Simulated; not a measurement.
# Se₂+ (quartet): PBE, BLYP, r2SCAN, B97M-V, PBE0, B3LYP, wB97M-V, B2PLYP over vertical gaps between states, def2-QZVPP

Aim: run Se₂+ (quartet) with these functionals over vertical gaps between states, and hold them against the top wave-function level at the same points.

The runs use an electronic-structure code, Gaussian basis; def2-QZVPP, all electrons in the functionals, frozen cores in the correlation of double hybrids and RPA.

The runs, in order: PBE, BLYP, r2SCAN, B97M-V, PBE0, B3LYP, wB97M-V, B2PLYP, at charge 1, quartet; charge 1, doublet; charge 1, sextet.

6 further runs of the same task are left out: 1 that didn't finish, 5 set aside as unsound or not needed.

**1. What is computed**

The geometry is a PBE0/def2-TZVP stationary point (not a proven minimum). No spin-orbit coupling is included. The filled d shell of Se may be among the frozen orbitals whatever the setting's name suggests; the logs give the count.

2 atoms, charge 1, spin multiplicity 4.

Atoms are counted from 1 here; the program's logs count them from 0.

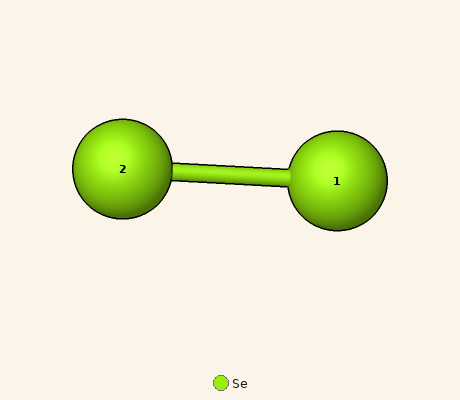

The geometry (selenium green); atoms are numbered from 1 in the order of the file.

No dispersion term is added; B97M-V, wB97M-V hold VV10 nonlocal correlation. B3LYP takes the VWN-RPA correlation.

The geometry shown and the zero of energy belong to the point charge 1, quartet. The yardstick, RCCSD(T), and other wave-function levels (R restricted, U unrestricted, valence and pair active spaces) come from earlier runs.

**2. PBE, charge 1, quartet**

File in.yaml:

```yaml
crystal:
  periodic: [false, false, false]
  atoms:
    - {symbol: Se, position_ang: [0.000000, 0.000000, 0.000000]}
    - {symbol: Se, position_ang: [0.000000, 0.000000, 2.309600]}
basis:
  gaussian: {orbitals: "def2-QZVPP.json"}
total_charge: 1
magnetization: {spin_polarized: true, initial_magnetization: 3}
hamiltonian: {xc: {name: PBE}}
output: {orbitals: {seedname: orbitals}}
```

Command:

```
$ dft run in.yaml --threads 1 --pin off --events-out ev --progress --plain --max-ram 2393MiB
```

Output:

```text
Functional definition: PBE
  name "PBE"
  cite "Perdew, Burke & Ernzerhof, Phys. Rev. Lett. 77, 3865 (1996) doi:10.1103/PhysRevLett.77.3865"
  parent pbe
  parameter kappa = 0.804
  parameter beta = 0.06672455060314922
  exchange = pbe_x(kappa = kappa, mu = beta*pi^2/3)
  correlation = pbe_c(beta = beta)
992 factors; their error is unknown
mean field evaluation 1: about -130671.5729 eV, gradient 1.3e1 eV
mean field evaluation 2: about -130671.6552 eV, gradient 1.6e1 eV
mean field evaluation 4: about -130672.4769 eV, gradient 2.4e-1 eV
mean field evaluation 8: about -130672.4702 eV, gradient 6.4e-3 eV
mean field evaluation 16: about -130670.5120 eV, gradient 7.5e0 eV
mean field -130672.47015206 eV, -4802.1247051069 hartree, gradient 5.3e-6 eV, S^2 3.755258; 1 other end points of the search recorded, 0 dependent functions left out
reference -130672.47018561 eV, -4802.1247063396 hartree; 35, 32 occupied and 143, 146 virtual orbitals, 992 factors
Total energy: -130672.47018561 eV, -4802.1247063396 hartree
```

It took 9 s on 1 thread of Arm Neoverse V1, shared host; peak memory 0.35 GiB.

From the report: ⟨S²⟩ of the determinant 3.755 (pure quartet: 3.75).

**3. PBE, charge 1, doublet**

in.yaml: that of step 2 with these lines changed.

```diff
@@ -8,3 +8,3 @@
 total_charge: 1
-magnetization: {spin_polarized: true, initial_magnetization: 3}
+magnetization: {spin_polarized: true, initial_magnetization: 1}
 hamiltonian: {xc: {name: PBE}}
```

The command is unchanged.

Output:

```text
Functional definition: PBE
  name "PBE"
  cite "Perdew, Burke & Ernzerhof, Phys. Rev. Lett. 77, 3865 (1996) doi:10.1103/PhysRevLett.77.3865"
  parent pbe
  parameter kappa = 0.804
  parameter beta = 0.06672455060314922
  exchange = pbe_x(kappa = kappa, mu = beta*pi^2/3)
  correlation = pbe_c(beta = beta)
992 factors; their error is unknown
mean field evaluation 1: about -130672.4631 eV, gradient 1.6e1 eV
mean field evaluation 2: about -130672.1319 eV, gradient 2.1e1 eV
mean field evaluation 4: about -130673.5293 eV, gradient 4.5e0 eV
mean field evaluation 8: about -130673.6192 eV, gradient 5.9e-1 eV
mean field evaluation 16: about -130673.6141 eV, gradient 1.5e-4 eV
mean field evaluation 32: about -130673.6141 eV, gradient 1.3e-4 eV
mean field -130673.61413192 eV, -4802.1667455912 hartree, gradient 9.5e-6 eV, S^2 0.752012; 3 other end points of the search recorded, 0 dependent functions left out
reference -130673.61416307 eV, -4802.1667467358 hartree; 34, 33 occupied and 144, 145 virtual orbitals, 992 factors
Total energy: -130673.61416307 eV, -4802.1667467358 hartree
```

It took 13 s on 1 thread of Arm Neoverse V1, shared host; peak memory 0.39 GiB.

From the report: ⟨S²⟩ of the determinant 0.752 (pure doublet: 0.75).

From charge 1, quartet: -110.4 kJ/mol.

**4. PBE, charge 1, sextet**

in.yaml: that of step 3 with these lines changed.

```diff
@@ -8,3 +8,3 @@
 total_charge: 1
-magnetization: {spin_polarized: true, initial_magnetization: 1}
+magnetization: {spin_polarized: true, initial_magnetization: 5}
 hamiltonian: {xc: {name: PBE}}
```

The command is unchanged.

Output:

```text
Functional definition: PBE
  name "PBE"
  cite "Perdew, Burke & Ernzerhof, Phys. Rev. Lett. 77, 3865 (1996) doi:10.1103/PhysRevLett.77.3865"
  parent pbe
  parameter kappa = 0.804
  parameter beta = 0.06672455060314922
  exchange = pbe_x(kappa = kappa, mu = beta*pi^2/3)
  correlation = pbe_c(beta = beta)
992 factors; their error is unknown
mean field evaluation 1: about -130667.6332 eV, gradient 1.3e1 eV
mean field evaluation 2: about -130667.9498 eV, gradient 1.4e1 eV
mean field evaluation 4: about -130668.5221 eV, gradient 2.9e-1 eV
mean field evaluation 8: about -130668.5154 eV, gradient 4.9e-3 eV
mean field evaluation 16: about -130667.3639 eV, gradient 1.9e-1 eV
mean field evaluation 32: about -130667.1307 eV, gradient 7.4e0 eV
mean field -130668.51538441 eV, -4801.9793700762 hartree, gradient 4.6e-5 eV, S^2 8.752291; 5 other end points of the search recorded, 0 dependent functions left out
reference -130668.51542167 eV, -4801.9793714453 hartree; 36, 31 occupied and 142, 147 virtual orbitals, 992 factors
Total energy: -130668.51542167 eV, -4801.9793714453 hartree
```

Run time: 14 s. Hardware: 1 thread of Arm Neoverse V1, shared host; peak memory 0.36 GiB.

From the report: ⟨S²⟩ of the determinant 8.752 (pure sextet: 8.75).

From charge 1, quartet: +381.6 kJ/mol.

**5. BLYP, charge 1, quartet**

in.yaml: that of step 4 with these lines changed.

```diff
@@ -8,4 +8,3 @@
 total_charge: 1
-magnetization: {spin_polarized: true, initial_magnetization: 5}
-hamiltonian: {xc: {name: PBE}}
-output: {orbitals: {seedname: orbitals}}
+magnetization: {spin_polarized: true, initial_magnetization: 3}
+hamiltonian: {xc: {name: BLYP}}
```

The command is unchanged.

Output:

```text
Functional definition: BLYP
  name "BLYP"
  cite "Becke, Phys. Rev. A 38, 3098 (1988) doi:10.1103/PhysRevA.38.3098"
  cite "Lee, Yang & Parr, Phys. Rev. B 37, 785 (1988) doi:10.1103/PhysRevB.37.785"
  parameter beta = 0.0042
  parameter a = 0.04918
  parameter b = 0.132
  parameter c = 0.2533
  parameter d = 0.349
  exchange = b88_x(beta = beta)
  correlation = lyp_c(a = a, b = b, c = c, d = d)
992 factors; their error is unknown
mean field evaluation 1: about -130693.4224 eV, gradient 1.4e1 eV
mean field evaluation 2: about -130693.3681 eV, gradient 1.7e1 eV
mean field evaluation 4: about -130694.3964 eV, gradient 8.0e-1 eV
mean field evaluation 8: about -130694.3928 eV, gradient 8.8e-3 eV
mean field evaluation 16: about -130692.5233 eV, gradient 7.2e0 eV
mean field -130694.39277165 eV, -4802.9303465168 hartree, gradient 5.3e-5 eV, S^2 3.753987; 1 other end points of the search recorded, 0 dependent functions left out
reference -130694.39302573 eV, -4802.9303558544 hartree; 35, 32 occupied and 143, 146 virtual orbitals, 992 factors
Total energy: -130694.39302573 eV, -4802.9303558544 hartree
```

Wall time 9.5 s (1 thread of Arm Neoverse V1, shared host); peak memory 0.35 GiB.

From the report: ⟨S²⟩ of the determinant 3.754 (pure quartet: 3.75).

**6. BLYP, charge 1, doublet**

in.yaml: that of step 5 with these lines changed.

```diff
@@ -8,3 +8,3 @@
 total_charge: 1
-magnetization: {spin_polarized: true, initial_magnetization: 3}
+magnetization: {spin_polarized: true, initial_magnetization: 1}
 hamiltonian: {xc: {name: BLYP}}
```

Same command.

Output:

```text
Functional definition: BLYP
  name "BLYP"
  cite "Becke, Phys. Rev. A 38, 3098 (1988) doi:10.1103/PhysRevA.38.3098"
  cite "Lee, Yang & Parr, Phys. Rev. B 37, 785 (1988) doi:10.1103/PhysRevB.37.785"
  parameter beta = 0.0042
  parameter a = 0.04918
  parameter b = 0.132
  parameter c = 0.2533
  parameter d = 0.349
  exchange = b88_x(beta = beta)
  correlation = lyp_c(a = a, b = b, c = c, d = d)
992 factors; their error is unknown
mean field evaluation 1: about -130694.4503 eV, gradient 1.6e1 eV
mean field evaluation 2: about -130694.1239 eV, gradient 2.1e1 eV
mean field evaluation 4: about -130695.5887 eV, gradient 4.3e0 eV
mean field evaluation 8: about -130695.6405 eV, gradient 2.6e0 eV
mean field evaluation 16: about -130695.6663 eV, gradient 1.5e-5 eV
mean field evaluation 32: about -130695.6665 eV, gradient 8.4e-2 eV
mean field -130695.66628475 eV, -4802.9771472602 hartree, gradient 9.7e-6 eV, S^2 0.751661; 4 other end points of the search recorded, 0 dependent functions left out
reference -130695.66653413 eV, -4802.9771564249 hartree; 34, 33 occupied and 144, 145 virtual orbitals, 992 factors
Total energy: -130695.66653413 eV, -4802.9771564249 hartree
```

Wall time 15 s (1 thread of Arm Neoverse V1, shared host); peak memory 0.38 GiB.

From the report: ⟨S²⟩ of the determinant 0.752 (pure doublet: 0.75).

From charge 1, quartet: -122.9 kJ/mol.

**7. BLYP, charge 1, sextet**

in.yaml: that of step 6 with these lines changed.

```diff
@@ -8,3 +8,3 @@
 total_charge: 1
-magnetization: {spin_polarized: true, initial_magnetization: 1}
+magnetization: {spin_polarized: true, initial_magnetization: 5}
 hamiltonian: {xc: {name: BLYP}}
```

Launched as before.

Output:

```text
Functional definition: BLYP
  name "BLYP"
  cite "Becke, Phys. Rev. A 38, 3098 (1988) doi:10.1103/PhysRevA.38.3098"
  cite "Lee, Yang & Parr, Phys. Rev. B 37, 785 (1988) doi:10.1103/PhysRevB.37.785"
  parameter beta = 0.0042
  parameter a = 0.04918
  parameter b = 0.132
  parameter c = 0.2533
  parameter d = 0.349
  exchange = b88_x(beta = beta)
  correlation = lyp_c(a = a, b = b, c = c, d = d)
992 factors; their error is unknown
mean field evaluation 1: about -130689.2505 eV, gradient 1.4e1 eV
mean field evaluation 2: about -130689.5771 eV, gradient 1.4e1 eV
mean field evaluation 4: about -130690.2373 eV, gradient 2.7e-1 eV
mean field evaluation 8: about -130690.2307 eV, gradient 4.2e-3 eV
mean field evaluation 16: about -130689.1238 eV, gradient 1.7e-1 eV
mean field evaluation 32: about -130690.0347 eV, gradient 5.9e0 eV
mean field -130690.23071343 eV, -4802.7773936985 hartree, gradient 4.5e-5 eV, S^2 8.751590; 5 other end points of the search recorded, 0 dependent functions left out
reference -130690.23097205 eV, -4802.7774032028 hartree; 36, 31 occupied and 142, 147 virtual orbitals, 992 factors
Total energy: -130690.23097205 eV, -4802.7774032028 hartree
```

Wall time 16 s (1 thread of Arm Neoverse V1, shared host); peak memory 0.36 GiB.

From the report: ⟨S²⟩ of the determinant 8.752 (pure sextet: 8.75).

From charge 1, quartet: +401.6 kJ/mol.

**8. r2SCAN, charge 1, quartet**

in.yaml: that of step 7 with these lines changed.

```diff
@@ -8,3 +8,3 @@
 total_charge: 1
-magnetization: {spin_polarized: true, initial_magnetization: 5}
-hamiltonian: {xc: {name: BLYP}}
+magnetization: {spin_polarized: true, initial_magnetization: 3}
+hamiltonian: {xc: {name: r2SCAN}}
```

Same command.

Output:

```text
Functional definition: r2SCAN
  name "r2SCAN"
  cite "Furness, Kaplan, Ning, Perdew & Sun, J. Phys. Chem. Lett. 11, 8208 (2020) doi:10.1021/acs.jpclett.0c02405"
  cite "Furness, Kaplan, Ning, Perdew & Sun, J. Phys. Chem. Lett. 11, 9248 (2020) doi:10.1021/acs.jpclett.0c03077"
  parent r2scan
  parameter k0 = 0.174
  parameter k1 = 0.065
  parameter a1 = 4.9479
  exchange = r2scan_x(k0 = k0, k1 = k1, a1 = a1)
  correlation = r2scan_c
992 factors; their error is unknown
mean field evaluation 1: about -130690.4148 eV, gradient 1.2e1 eV
mean field evaluation 2: about -130690.6221 eV, gradient 1.5e1 eV
mean field evaluation 4: about -130691.1752 eV, gradient 2.8e-1 eV
mean field evaluation 8: about -130691.1662 eV, gradient 7.5e-2 eV
mean field evaluation 16: about -130690.9499 eV, gradient 5.7e0 eV
mean field -130691.16624629 eV, -4802.8117738969 hartree, gradient 2.3e-5 eV, S^2 3.762648; 1 other end points of the search recorded, 0 dependent functions left out
reference -130691.16625931 eV, -4802.8117743754 hartree; 35, 32 occupied and 143, 146 virtual orbitals, 992 factors
Total energy: -130691.16625931 eV, -4802.8117743754 hartree
```

Run time: 21 s. Hardware: 1 thread of Arm Neoverse V1, shared host; peak memory 0.36 GiB.

From the report: ⟨S²⟩ of the determinant 3.763 (pure quartet: 3.75).

**9. r2SCAN, charge 1, doublet**

in.yaml: that of step 8 with these lines changed.

```diff
@@ -8,3 +8,3 @@
 total_charge: 1
-magnetization: {spin_polarized: true, initial_magnetization: 3}
+magnetization: {spin_polarized: true, initial_magnetization: 1}
 hamiltonian: {xc: {name: r2SCAN}}
```

Same command.

Output, cut to the lines that bear on the results:

```text
Functional definition: r2SCAN
  name "r2SCAN"
  cite "Furness, Kaplan, Ning, Perdew & Sun, J. Phys. Chem. Lett. 11, 8208 (2020) doi:10.1021/acs.jpclett.0c02405"
  cite "Furness, Kaplan, Ning, Perdew & Sun, J. Phys. Chem. Lett. 11, 9248 (2020) doi:10.1021/acs.jpclett.0c03077"
  parent r2scan
[...]
992 factors; their error is unknown
[...]
mean field -130692.01667354 eV, -4802.8430265221 hartree, gradient 2.4e-5 eV, S^2 1.029968; 6 other end points of the search recorded, 0 dependent functions left out
reference -130692.01668615 eV, -4802.8430269853 hartree; 34, 33 occupied and 144, 145 virtual orbitals, 992 factors
Total energy: -130692.01668615 eV, -4802.8430269853 hartree
```

It took 49 s on 1 thread of Arm Neoverse V1, shared host; peak memory 0.45 GiB.

From the report: ⟨S²⟩ of the determinant 1.030 (pure doublet: 0.75).

From charge 1, quartet: -82.1 kJ/mol.

**10. r2SCAN, charge 1, sextet**

in.yaml: that of step 9 with these lines changed.

```diff
@@ -8,3 +8,3 @@
 total_charge: 1
-magnetization: {spin_polarized: true, initial_magnetization: 1}
+magnetization: {spin_polarized: true, initial_magnetization: 5}
 hamiltonian: {xc: {name: r2SCAN}}
```

Launched as before.

Output:

```text
Functional definition: r2SCAN
  name "r2SCAN"
  cite "Furness, Kaplan, Ning, Perdew & Sun, J. Phys. Chem. Lett. 11, 8208 (2020) doi:10.1021/acs.jpclett.0c02405"
  cite "Furness, Kaplan, Ning, Perdew & Sun, J. Phys. Chem. Lett. 11, 9248 (2020) doi:10.1021/acs.jpclett.0c03077"
  parent r2scan
  parameter k0 = 0.174
  parameter k1 = 0.065
  parameter a1 = 4.9479
  exchange = r2scan_x(k0 = k0, k1 = k1, a1 = a1)
  correlation = r2scan_c
992 factors; their error is unknown
mean field evaluation 1: about -130686.5692 eV, gradient 1.3e1 eV
mean field evaluation 2: about -130686.9460 eV, gradient 1.4e1 eV
mean field evaluation 4: about -130687.3434 eV, gradient 3.5e-1 eV
mean field evaluation 8: about -130687.3343 eV, gradient 6.6e-3 eV
mean field evaluation 16: about -130687.1269 eV, gradient 2.2e0 eV
mean field -130687.33431819 eV, -4802.6709531367 hartree, gradient 6.3e-6 eV, S^2 8.755191; 1 other end points of the search recorded, 0 dependent functions left out
reference -130687.33433194 eV, -4802.6709536420 hartree; 36, 31 occupied and 142, 147 virtual orbitals, 992 factors
Total energy: -130687.33433194 eV, -4802.6709536420 hartree
```

Run time: 16 s. Hardware: 1 thread of Arm Neoverse V1, shared host; peak memory 0.25 GiB.

From the report: ⟨S²⟩ of the determinant 8.755 (pure sextet: 8.75).

From charge 1, quartet: +369.7 kJ/mol.

**11. B97M-V, charge 1, quartet**

in.yaml: that of step 10 with these lines changed.

```diff
@@ -8,3 +8,3 @@
 total_charge: 1
-magnetization: {spin_polarized: true, initial_magnetization: 5}
-hamiltonian: {xc: {name: r2SCAN}}
+magnetization: {spin_polarized: true, initial_magnetization: 3}
+hamiltonian: {xc: {name: B97M-V}}
```

The command is unchanged.

Output, cut to the lines that bear on the results:

```text
Functional definition: B97M-V
  name "B97M-V"
  cite "Mardirossian & Head-Gordon, J. Chem. Phys. 142, 074111 (2015) doi:10.1063/1.4907719"
  cite "Becke, J. Chem. Phys. 107, 8554 (1997) doi:10.1063/1.475007"
  cite "Vydrov & Van Voorhis, J. Chem. Phys. 133, 244103 (2010) doi:10.1063/1.3521275"
  # Of w^i u^j: cxij and so on, Table III.
[...]
  gx(w, u) = cx00 + cx01*u + cx02*u^2 + (cx10 + cx11*u)*w
  gss(w, u) = css00 + css02*u^2 + css10*w + (css32*w^3 + css42*w^4)*u^2
  gos(w, u) = cos00 + cos01*u + cos03*u^3 + cos10*w + cos32*w^3*u^2
[...]
      + integral(e_c_pw_mod_opposite_spin*gos(b97_w_opposite, b97_u_opposite)) + vv10(b, c)
992 factors; their error is unknown
[...]
mean field -130667.77141079 eV, -4801.9520295498 hartree, gradient 1.7e-5 eV, S^2 3.761289; 1 other end points of the search recorded, 0 dependent functions left out
reference -130667.77145873 eV, -4801.9520313115 hartree; 35, 32 occupied and 143, 146 virtual orbitals, 992 factors
Total energy: -130667.77145873 eV, -4801.9520313115 hartree
```

It took 30 s on 1 thread of Arm Neoverse V1, shared host; peak memory 0.42 GiB.

From the report: ⟨S²⟩ of the determinant 3.761 (pure quartet: 3.75).

**12. B97M-V, charge 1, doublet**

in.yaml: that of step 11 with these lines changed.

```diff
@@ -8,3 +8,3 @@
 total_charge: 1
-magnetization: {spin_polarized: true, initial_magnetization: 3}
+magnetization: {spin_polarized: true, initial_magnetization: 1}
 hamiltonian: {xc: {name: B97M-V}}
```

Same command.

Output, cut to the lines that bear on the results:

```text
Functional definition: B97M-V
  name "B97M-V"
  cite "Mardirossian & Head-Gordon, J. Chem. Phys. 142, 074111 (2015) doi:10.1063/1.4907719"
  cite "Becke, J. Chem. Phys. 107, 8554 (1997) doi:10.1063/1.475007"
  cite "Vydrov & Van Voorhis, J. Chem. Phys. 133, 244103 (2010) doi:10.1063/1.3521275"
  # Of w^i u^j: cxij and so on, Table III.
[...]
  gx(w, u) = cx00 + cx01*u + cx02*u^2 + (cx10 + cx11*u)*w
  gss(w, u) = css00 + css02*u^2 + css10*w + (css32*w^3 + css42*w^4)*u^2
  gos(w, u) = cos00 + cos01*u + cos03*u^3 + cos10*w + cos32*w^3*u^2
[...]
      + integral(e_c_pw_mod_opposite_spin*gos(b97_w_opposite, b97_u_opposite)) + vv10(b, c)
992 factors; their error is unknown
[...]
mean field -130668.61783863 eV, -4801.9831351992 hartree, gradient 2.1e-5 eV, S^2 1.042132; 6 other end points of the search recorded, 0 dependent functions left out
reference -130668.61788469 eV, -4801.9831368922 hartree; 34, 33 occupied and 144, 145 virtual orbitals, 992 factors
Total energy: -130668.61788469 eV, -4801.9831368922 hartree
```

Run time: 67 s. Hardware: 1 thread of Arm Neoverse V1, shared host; peak memory 0.51 GiB.

From the report: ⟨S²⟩ of the determinant 1.042 (pure doublet: 0.75).

From charge 1, quartet: -81.7 kJ/mol.

**13. B97M-V, charge 1, sextet**

in.yaml: that of step 12 with these lines changed.

```diff
@@ -8,3 +8,3 @@
 total_charge: 1
-magnetization: {spin_polarized: true, initial_magnetization: 1}
+magnetization: {spin_polarized: true, initial_magnetization: 5}
 hamiltonian: {xc: {name: B97M-V}}
```

Same command.

Output, cut to the lines that bear on the results:

```text
Functional definition: B97M-V
  name "B97M-V"
  cite "Mardirossian & Head-Gordon, J. Chem. Phys. 142, 074111 (2015) doi:10.1063/1.4907719"
  cite "Becke, J. Chem. Phys. 107, 8554 (1997) doi:10.1063/1.475007"
  cite "Vydrov & Van Voorhis, J. Chem. Phys. 133, 244103 (2010) doi:10.1063/1.3521275"
  # Of w^i u^j: cxij and so on, Table III.
[...]
  gx(w, u) = cx00 + cx01*u + cx02*u^2 + (cx10 + cx11*u)*w
  gss(w, u) = css00 + css02*u^2 + css10*w + (css32*w^3 + css42*w^4)*u^2
  gos(w, u) = cos00 + cos01*u + cos03*u^3 + cos10*w + cos32*w^3*u^2
[...]
      + integral(e_c_pw_mod_opposite_spin*gos(b97_w_opposite, b97_u_opposite)) + vv10(b, c)
992 factors; their error is unknown
[...]
mean field -130663.98258036 eV, -4801.8127925999 hartree, gradient 1.5e-5 eV, S^2 8.754144; 1 other end points of the search recorded, 0 dependent functions left out
reference -130663.98263226 eV, -4801.8127945071 hartree; 36, 31 occupied and 142, 147 virtual orbitals, 992 factors
Total energy: -130663.98263226 eV, -4801.8127945071 hartree
```

Run time: 27 s. Hardware: 1 thread of Arm Neoverse V1, shared host; peak memory 0.34 GiB.

From the report: ⟨S²⟩ of the determinant 8.754 (pure sextet: 8.75).

From charge 1, quartet: +365.6 kJ/mol.

**14. PBE0, charge 1, quartet**

in.yaml: that of step 13 with these lines changed.

```diff
@@ -8,3 +8,4 @@
 total_charge: 1
-magnetization: {spin_polarized: true, initial_magnetization: 5}
-hamiltonian: {xc: {name: B97M-V}}
+magnetization: {spin_polarized: true, initial_magnetization: 3}
+hamiltonian: {xc: {name: PBE0}}
+output: {orbitals: {seedname: orbitals}}
```

Launched as before.

Output:

```text
Functional definition: PBE0
  name "PBE0"
  cite "Adamo & Barone, J. Chem. Phys. 110, 6158 (1999) doi:10.1063/1.478522"
  cite "Perdew, Burke & Ernzerhof, Phys. Rev. Lett. 77, 3865 (1996) doi:10.1103/PhysRevLett.77.3865"
  parent pbe
  parameter a = 0.25
  parameter kappa = 0.804
  parameter beta = 0.06672455060314922
  exchange = (1 - a)*pbe_x(kappa = kappa, mu = beta*pi^2/3) + a*exact_x
  correlation = pbe_c(beta = beta)
1116 factors; their error is unknown
mean field evaluation 1: about -130675.4381 eV, gradient 1.0e1 eV
mean field evaluation 2: about -130675.6900 eV, gradient 1.0e1 eV
mean field evaluation 4: about -130675.9336 eV, gradient 2.8e-1 eV
mean field evaluation 8: about -130676.3369 eV, gradient 8.0e-3 eV
mean field -130676.33690873 eV, -4802.2668057933 hartree, gradient 1.2e-5 eV, S^2 3.759875; 0 other end points of the search recorded, 0 dependent functions left out
reference -130676.33693394 eV, -4802.2668067197 hartree; 35, 32 occupied and 143, 146 virtual orbitals, 1116 factors
Total energy: -130676.33693394 eV, -4802.2668067197 hartree
```

It took 12 s on 1 thread of Arm Neoverse V1, shared host; peak memory 0.49 GiB.

From the report: ⟨S²⟩ of the determinant 3.760 (pure quartet: 3.75).

[end of part 1 of 2]
